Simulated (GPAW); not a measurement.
Consider BaF2 (P6_3/mmc).

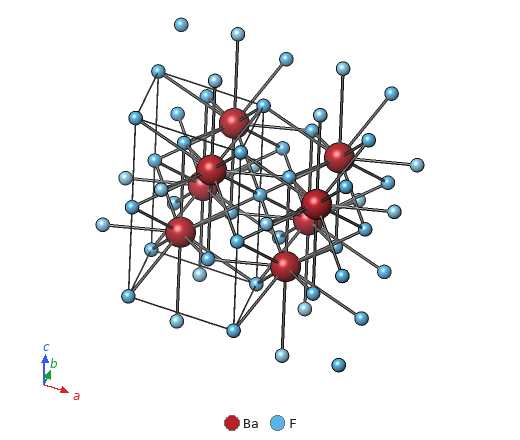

The structure (barium red, fluorine blue). Bonds to atoms that aren't drawn are left out. 2×2×1 cells are drawn. Some periodic images of atoms are drawn too.

```xyz
6
Lattice="4.4554 0.0000 0.0000 -2.2277 3.8585 0.0000 0.0000 0.0000 6.2167" Properties=species:S:1:pos:R:3 pbc="T T T"
Ba    2.2277    1.2862    4.6625
Ba    0.0000    2.5723    1.5542
F     0.0000    2.5723    4.6625
F     2.2277    1.2862    1.5542
F     0.0000    0.0000    0.0000
F     0.0000    0.0000    3.1083
```

Absorber: atom 3, with 3 Ba at 2.57 Å and 2 Ba at 3.11 Å (distorted trigonal bipyramidal, site symmetry -6m2). Method: GPAW, LDA, full core hole (charged cell), 18-atom cell with 7.6 Å between holes, 4×4×4 k points, dipole transitions, Gaussian full width 0.9 eV up to 4 eV, rising linearly to 3.5 eV at 25 eV.

Question: Predict the near-edge structure at the F K edge.

Main maxima up to 24 eV above the zero (height): 1.0 eV (1.75), 3.4 eV (1.98), 9.9 eV (1.57) and 19.8 eV (1.05). A K edge sees empty p states on the absorber. The total-energy difference plus the lowest empty eigenvalue puts the zero at 690.43 eV. One term is added: -9.89 eV, since the hole is spin-paired here and a spin-polarised one costs that much less in the free atom (computed apart). The photon energy is then 680.54 eV. The functional and the charged cell's background leave an error in such absolute values: in the free atom LDA prices this hole 4.7 eV below PBE (computed apart), and PBE is itself good to a few eV.

The F K spectrum (energy from the lowest empty level; intensity scaled to a mean of 1 over the first 20 eV; polarised curves are means over the symmetry-equivalent atoms):

| E (eV) | isotropic | ε ⊥ c | ε ∥ c |
| --- | --- | --- | --- |
| -2.0 | 0.00 | 0.00 | 0.00 |
| -0.5 | 0.01 | 0.00 | 0.02 |
| 1.0 | 1.75 | 0.22 | 4.82 |
| 2.5 | 1.73 | 2.39 | 0.41 |
| 4.0 | 1.58 | 2.06 | 0.64 |
| 5.5 | 0.32 | 0.39 | 0.18 |
| 7.0 | 0.65 | 0.72 | 0.51 |
| 8.5 | 0.92 | 0.86 | 1.05 |
| 10.0 | 1.56 | 1.54 | 1.61 |
| 11.5 | 0.99 | 0.87 | 1.24 |
| 13.0 | 0.69 | 0.59 | 0.88 |
| 14.5 | 0.55 | 0.54 | 0.56 |
| 16.0 | 0.70 | 0.83 | 0.42 |
| 17.5 | 0.98 | 1.16 | 0.63 |
| 19.0 | 1.04 | 1.10 | 0.92 |
| 20.5 | 1.04 | 0.99 | 1.15 |
| 22.0 | 0.97 | 0.88 | 1.16 |
| 23.5 | 0.88 | 0.79 | 1.06 |
| 25.0 | 0.86 | 0.82 | 0.93 |
| 26.5 | 0.99 | 1.02 | 0.91 |
| 28.0 | 1.13 | 1.20 | 1.00 |
| 29.5 | 1.14 | 1.13 | 1.16 |

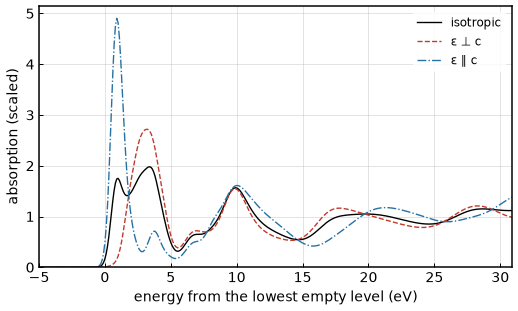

The F K edge.

The crystal has 2 inequivalent F sites and not all are shown here, while a measurement adds them all. The mesh is coarse (0.25 Å⁻¹ between points), so small maxima may be mesh ripples. The structure is a computed Materials Project entry and may be a hypothetical form.

Measured cost of the runs behind these results (GPAW, LDA, BaF2, cutoff 500 eV), all on 4 MPI ranks of Arm Neoverse N1, shared host:

| run | atoms | k-mesh | spectrum's k-mesh | empty bands | core hole | wall time |
| --- | --- | --- | --- | --- | --- | --- |
| SCF | 6 | 7×7×4 | – | – | – | 91 s |
| core-level spectrum | 18 | 3×3×3 | 4×4×4 | 193 | FCH | 26 min |

[Banner, clock and machine lines of the logs are left out without a mark of their own.]

[Logs are printed without paths, hosts, clocks, repeated set-up lines and the standing remarks that a program may print on its own settings, such as how far it seeks lower states.]

[Hosts, paths, dates, database ids (printed as entryN), source tags and the programs' standing remarks are cut or masked in the printed files.]

[Lists of maxima count a maximum above −3 eV only where it reaches 4 % of the highest in the window and stands out from its surroundings by 2 % of it (1.5 % where it reaches 55 %); shoulders and weaker maxima are passed over, and of the rest the first, up to two pre-edge ones and the few strongest are named.]
